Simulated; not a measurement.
# Run report: CH2NOSn, geometry relaxation

- system: CH2NOSn, multiplicity 2
- method: UKS PBE0-D4/def2-TZVP

The geometry: PBE-D4/def2-SVP start. Figures and captions count atoms from 1; the log counts them from 0 in places.

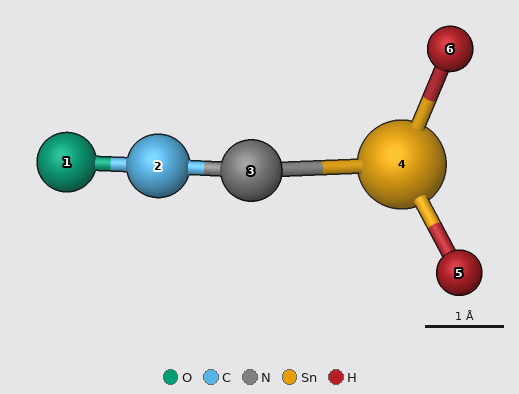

Fig. 1: The starting structure (ball-and-stick view, seen on its broad side; atoms are numbered from 1 in the order of the input). Sticks mark near contacts.

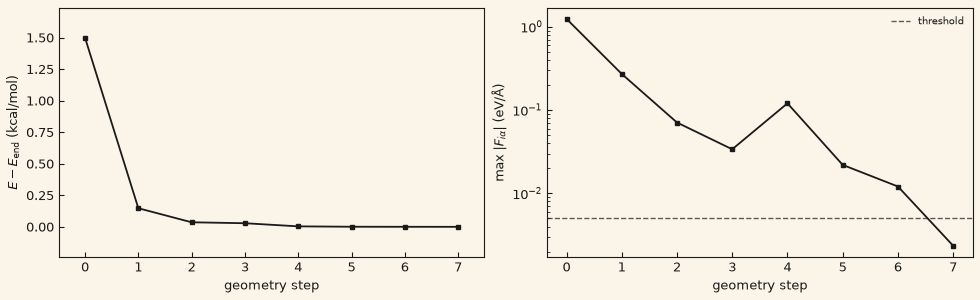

Fig. 2: Progress of the relaxation, step by step (the first geometry is step 0 here and step 1 in the log).

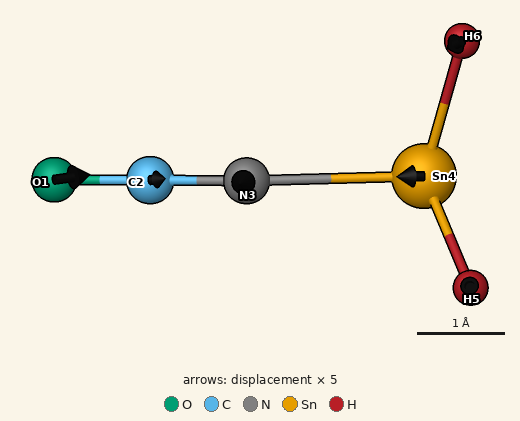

Fig. 3: The starting structure with the displacements as black arrows, magnified 5 times (ball-and-stick view, seen at a tilt). The two geometries are laid on each other by the best rigid fit. The atom that moves furthest after the best rigid fit is O1 (0.099 Å). By element the largest moves are O 0.099 Å, N 0.093 Å, Sn 0.069 Å, H 0.058 Å, C 0.043 Å. Among the contacts that change: N3–Sn4 2.068 → 2.028 Å, Sn4–H5 1.752 → 1.720 Å, O1–C2 1.186 → 1.169 Å, C2–N3 1.217 → 1.200 Å. Among the angles that change: C2–N3–Sn4 149.2° → 143.1°. Over 7 geometry steps the energy falls by 1.50 kcal/mol. Largest force component: 1.2 eV/Å at the start, 0.0024 eV/Å at the end. (Atoms are counted from 1 in the order of the input.)

The input and output of the run follow.

### Input
```yaml
crystal:
  periodic: [false, false, false]
  atoms:
    - {symbol: O, position_ang: [1.664512, -2.135927, 1.255497]}
    - {symbol: C, position_ang: [1.085095, -1.239307, 0.738431]}
    - {symbol: N, position_ang: [0.543309, -0.283087, 0.215313]}
    - {symbol: Sn, position_ang: [-1.130158, 0.539835, -0.677572]}
    - {symbol: H, position_ang: [-0.449227, 1.337480, -2.080499]}
    - {symbol: H, position_ang: [-1.671531, 1.717106, 0.502529]}
basis:
  gaussian: {orbitals: def2-TZVP}
magnetization: {spin_polarized: true, initial_magnetization: 1}
hamiltonian: {xc: pbe0, dispersion: d4}
relax: {f_tol: 0.005, max_steps: 150}
```

Launched with:
```bash
dft run in.yaml --threads 4 --pin off --events-out ev --progress --plain --max-ram 10444MiB
```

### Log
```
Functional definition: PBE0
  name "PBE0"
  cite "Adamo & Barone, J. Chem. Phys. 110, 6158 (1999) doi:10.1063/1.478522"
  cite "Perdew, Burke & Ernzerhof, Phys. Rev. Lett. 77, 3865 (1996) doi:10.1103/PhysRevLett.77.3865"
  parent pbe
  parameter a = 0.25
  parameter kappa = 0.804
  parameter beta = 0.06672455060314922
  exchange = (1 - a)*pbe_x(kappa = kappa, mu = beta*pi^2/3) + a*exact_x
  correlation = pbe_c(beta = beta)
1035 factors; their error is unknown
mean field evaluation 1: about -10427.9433 eV, gradient 4.1e1 eV
mean field evaluation 2: about -10410.3437 eV, gradient 7.0e1 eV
mean field evaluation 4: about -10433.9856 eV, gradient 4.9e0 eV
mean field evaluation 8: about -10434.0671 eV, gradient 2.4e-1 eV
mean field evaluation 16: about -10434.1631 eV, gradient 9.8e-4 eV
mean field -10434.16311432 eV, -383.4484219214 hartree, gradient 7.2e-5 eV, S^2 0.752652; 0 other end points of the search recorded, 0 dependent functions left out
the calculation of the forces begins
reference -10434.16314950 eV, -383.4484232142 hartree; 23, 22 occupied and 132, 133 virtual orbitals, 1035 factors
relax step   1: F+E_penalty+E_count = -10434.26493280 eV  Δ(F+E_penalty+E_count) = +0.000e0 eV  max|allowed force component| = 1.243e0 eV/Å  Δτ_max = 0.0000 Å  (32 SCF iters, accepted)
these checks for a lower state are left out or cut short: starts, cluster_reference, orbital_swaps, neighbouring_geometries, increment
1035 factors; their error is unknown
mean field -10434.22011808 eV, -383.4505167711 hartree, gradient 1.2e-5 eV, S^2 0.752169; 0 other end points of the search recorded, 0 dependent functions left out
the calculation of the forces begins
reference -10434.22015337 eV, -383.4505180680 hartree; 23, 22 occupied and 132, 133 virtual orbitals, 1035 factors
relax step   2: F+E_penalty+E_count = -10434.32355091 eV  Δ(F+E_penalty+E_count) = -5.862e-2 eV  max|allowed force component| = 2.713e-1 eV/Å  Δτ_max = 0.0639 Å  (37 SCF iters, accepted)
these checks for a lower state are left out or cut short: starts, cluster_reference, orbital_swaps, neighbouring_geometries, increment
1035 factors; their error is unknown
mean field evaluation 32: about -10434.2250 eV, gradient 2.1e-5 eV
mean field -10434.22504726 eV, -383.4506979152 hartree, gradient 2.1e-5 eV, S^2 0.752243; 0 other end points of the search recorded, 0 dependent functions left out
the calculation of the forces begins
reference -10434.22508257 eV, -383.4506992128 hartree; 23, 22 occupied and 132, 133 virtual orbitals, 1035 factors
relax step   3: F+E_penalty+E_count = -10434.32838456 eV  Δ(F+E_penalty+E_count) = -4.834e-3 eV  max|allowed force component| = 7.087e-2 eV/Å  Δτ_max = 0.0208 Å  (36 SCF iters, accepted)
these checks for a lower state are left out or cut short: starts, cluster_reference, orbital_swaps, neighbouring_geometries, increment
1035 factors; their error is unknown
mean field -10434.22531933 eV, -383.4507079134 hartree, gradient 1.9e-5 eV, S^2 0.752254; 0 other end points of the search recorded, 0 dependent functions left out
the calculation of the forces begins
reference -10434.22535464 eV, -383.4507092109 hartree; 23, 22 occupied and 132, 133 virtual orbitals, 1035 factors
relax step   4: F+E_penalty+E_count = -10434.32871132 eV  Δ(F+E_penalty+E_count) = -3.268e-4 eV  max|allowed force component| = 3.383e-2 eV/Å  Δτ_max = 0.0061 Å  (37 SCF iters, accepted)
these checks for a lower state are left out or cut short: starts, cluster_reference, orbital_swaps, neighbouring_geometries, increment
1035 factors; their error is unknown
mean field -10434.22612966 eV, -383.4507376927 hartree, gradient 1.6e-5 eV, S^2 0.752225; 0 other end points of the search recorded, 0 dependent functions left out
the calculation of the forces begins
reference -10434.22616502 eV, -383.4507389918 hartree; 23, 22 occupied and 132, 133 virtual orbitals, 1035 factors
relax step   5: F+E_penalty+E_count = -10434.32978466 eV  Δ(F+E_penalty+E_count) = -1.073e-3 eV  max|allowed force component| = 1.204e-1 eV/Å  Δτ_max = 0.0434 Å  (35 SCF iters, accepted)
these checks for a lower state are left out or cut short: starts, cluster_reference, orbital_swaps, neighbouring_geometries, increment
1035 factors; their error is unknown
mean field -10434.22619466 eV, -383.4507400812 hartree, gradient 1.9e-5 eV, S^2 0.752202; 0 other end points of the search recorded, 0 dependent functions left out
the calculation of the forces begins
reference -10434.22623005 eV, -383.4507413817 hartree; 23, 22 occupied and 132, 133 virtual orbitals, 1035 factors
relax step   6: F+E_penalty+E_count = -10434.32991763 eV  Δ(F+E_penalty+E_count) = -1.330e-4 eV  max|allowed force component| = 2.198e-2 eV/Å  Δτ_max = 0.0163 Å  (35 SCF iters, accepted)
these checks for a lower state are left out or cut short: starts, cluster_reference, orbital_swaps, neighbouring_geometries, increment
1035 factors; their error is unknown
mean field -10434.22619291 eV, -383.4507400168 hartree, gradient 2.0e-5 eV, S^2 0.752207; 0 other end points of the search recorded, 0 dependent functions left out
the calculation of the forces begins
reference -10434.22622829 eV, -383.4507413171 hartree; 23, 22 occupied and 132, 133 virtual orbitals, 1035 factors
relax step   7: F+E_penalty+E_count = -10434.32993906 eV  Δ(F+E_penalty+E_count) = -2.143e-5 eV  max|allowed force component| = 1.209e-2 eV/Å  Δτ_max = 0.0030 Å  (28 SCF iters, accepted)
these checks for a lower state are left out or cut short: starts, cluster_reference, orbital_swaps, neighbouring_geometries, increment
1035 factors; their error is unknown
mean field evaluation 64: about -10434.2262 eV, gradient 2.1e-4 eV
mean field -10434.22621707 eV, -383.4507409047 hartree, gradient 1.3e-5 eV, S^2 0.752206; 0 other end points of the search recorded, 0 dependent functions left out
the calculation of the forces begins
reference -10434.22625245 eV, -383.4507422048 hartree; 23, 22 occupied and 132, 133 virtual orbitals, 1035 factors
relax step   8: F+E_penalty+E_count = -10434.32994879 eV  Δ(F+E_penalty+E_count) = -9.725e-6 eV  max|allowed force component| = 2.354e-3 eV/Å  Δτ_max = 0.0013 Å  (28 SCF iters, accepted)
1035 factors; their error is unknown
mean field -10434.22621707 eV, -383.4507409047 hartree, gradient 1.4e-5 eV, S^2 0.752206; 1 other end points of the search recorded, 0 dependent functions left out
the calculation of the forces begins
reference -10434.22625245 eV, -383.4507422048 hartree; 23, 22 occupied and 132, 133 virtual orbitals, 1035 factors
Total energy: -10434.32998417 eV, -383.4545542753 hartree
Atom 0 at     1.570306    -2.129780     1.227397 Å, force     0.000473    -0.000480     0.000098 eV/Å
Atom 1 at     1.069369    -1.201311     0.724692 Å, force     0.000065    -0.001432     0.002354 eV/Å
Atom 2 at     0.608561    -0.217302     0.215729 Å, force    -0.000806     0.001726    -0.002317 eV/Å
Atom 3 at    -1.068514     0.526392    -0.649603 Å, force     0.000615    -0.000392    -0.000237 eV/Å
Atom 4 at    -0.474584     1.299081    -2.067108 Å, force    -0.000415     0.000645    -0.000335 eV/Å
Atom 5 at    -1.663137     1.659020     0.502592 Å, force     0.000069    -0.000067     0.000437 eV/Å
Dipole moment:    -0.539017     0.317871    -0.316504 e Å
```

### Trajectory as extended XYZ (Å, eV, eV/Å), 8 frames, from step=1 to step=8
```
6
Properties=species:S:1:pos:R:3:forces:R:3 step=1 energy=-10434.26493
O     1.6645   -2.1359    1.2555   -0.8082   1.2425  -0.7243
C     1.0851   -1.2393    0.7384   -0.1242   0.2084  -0.1063
N     0.5433   -0.2831    0.2153    0.3995  -1.1374   0.5322
Sn   -1.1302    0.5398   -0.6776    0.5907   0.1378   0.2549
H    -0.4492    1.3375   -2.0805   -0.1470  -0.1903   0.2640
H    -1.6715    1.7171    0.5025    0.0891  -0.2610  -0.2205
6
Properties=species:S:1:pos:R:3:forces:R:3 step=2 energy=-10434.32355
O     1.6136   -2.1099    1.2271   -0.1334   0.1742  -0.1102
C     1.0624   -1.2074    0.7227    0.0798  -0.0922   0.0652
N     0.5515   -0.2492    0.2143    0.0725  -0.0879   0.0517
Sn   -1.0889    0.5519   -0.6605   -0.0019  -0.2713   0.0455
H    -0.4467    1.2889   -2.0559    0.0559   0.1199  -0.1641
H    -1.6499    1.6617    0.5060   -0.0728   0.1572   0.1119
6
Properties=species:S:1:pos:R:3:forces:R:3 step=3 energy=-10434.32839
O     1.6156   -2.1157    1.2303   -0.0178  -0.0106  -0.0060
C     1.0679   -1.2141    0.7264    0.0300  -0.0363   0.0283
N     0.5594   -0.2564    0.2178   -0.0137   0.0709  -0.0293
Sn   -1.0845    0.5391   -0.6568   -0.0030  -0.0357   0.0063
H    -0.4575    1.3057   -2.0619    0.0081   0.0039  -0.0130
H    -1.6588    1.6774    0.4979   -0.0036   0.0078   0.0137
6
Properties=species:S:1:pos:R:3:forces:R:3 step=4 energy=-10434.32871
O     1.6110   -2.1165    1.2285   -0.0122  -0.0093  -0.0032
C     1.0676   -1.2117    0.7259    0.0105  -0.0153   0.0120
N     0.5624   -0.2511    0.2182    0.0148   0.0338  -0.0070
Sn   -1.0842    0.5371   -0.6564   -0.0083  -0.0017  -0.0005
H    -0.4561    1.3030   -2.0637   -0.0057  -0.0028   0.0059
H    -1.6588    1.6753    0.5012    0.0008  -0.0047  -0.0072
6
Properties=species:S:1:pos:R:3:forces:R:3 step=5 energy=-10434.32978
O     1.5808   -2.1269    1.2257   -0.0283   0.0416  -0.0246
C     1.0685   -1.2029    0.7245    0.0656  -0.1204   0.0661
N     0.5966   -0.2245    0.2182   -0.0402   0.0786  -0.0425
Sn   -1.0738    0.5281   -0.6512    0.0108   0.0070   0.0044
H    -0.4683    1.2984   -2.0656   -0.0063  -0.0021   0.0016
H    -1.6619    1.6638    0.5021   -0.0015  -0.0047  -0.0051
6
Properties=species:S:1:pos:R:3:forces:R:3 step=6 energy=-10434.32992
O     1.5695   -2.1316    1.2262   -0.0062   0.0148  -0.0073
C     1.0699   -1.2014    0.7250   -0.0081   0.0122  -0.0057
N     0.6103   -0.2156    0.2176    0.0113  -0.0220   0.0108
Sn   -1.0670    0.5273   -0.6488   -0.0037  -0.0026  -0.0024
H    -0.4754    1.2980   -2.0690    0.0000  -0.0002   0.0093
H    -1.6652    1.6594    0.5027    0.0066  -0.0021  -0.0046
6
Properties=species:S:1:pos:R:3:forces:R:3 step=7 energy=-10434.32994
O     1.5696   -2.1301    1.2268    0.0027  -0.0022   0.0015
C     1.0695   -1.2010    0.7247   -0.0077   0.0111  -0.0048
N     0.6092   -0.2162    0.2162    0.0065  -0.0121   0.0048
Sn   -1.0687    0.5252   -0.6494    0.0020   0.0050  -0.0011
H    -0.4749    1.2991   -2.0663   -0.0008  -0.0011  -0.0034
H    -1.6627    1.6592    0.5016   -0.0028  -0.0007   0.0029
6
Properties=species:S:1:pos:R:3:forces:R:3 step=8 energy=-10434.32995
O     1.5703   -2.1298    1.2274    0.0005  -0.0005   0.0001
C     1.0694   -1.2013    0.7247    0.0001  -0.0014   0.0024
N     0.6086   -0.2173    0.2157   -0.0008   0.0017  -0.0023
Sn   -1.0685    0.5264   -0.6496    0.0006  -0.0004  -0.0002
H    -0.4746    1.2991   -2.0671   -0.0004   0.0006  -0.0003
H    -1.6631    1.6590    0.5026    0.0001  -0.0001   0.0004
```

### Results in brief

```csv
quantity,value
outcome,converged
total energy,−10434.3300 eV
mean-field energy,−10434.2263 eV
dispersion energy,−0.1037 eV
⟨S²⟩,0.752
SCF solution under orbital rotations,stable
largest force (length of the vector) at the end,0.003 eV/Å
dipole moment,3.37 D
hardware,"4 threads of INTEL XEON PLATINUM @ 2.10GHz, 23 GiB of memory available, shared host"
wall time,14 s (CPU time 49 s)
peak memory,0.43 GiB
```

Hardware: 4 threads of Intel Xeon Platinum 8581C. The machine was shared with other jobs. The program was a development build.
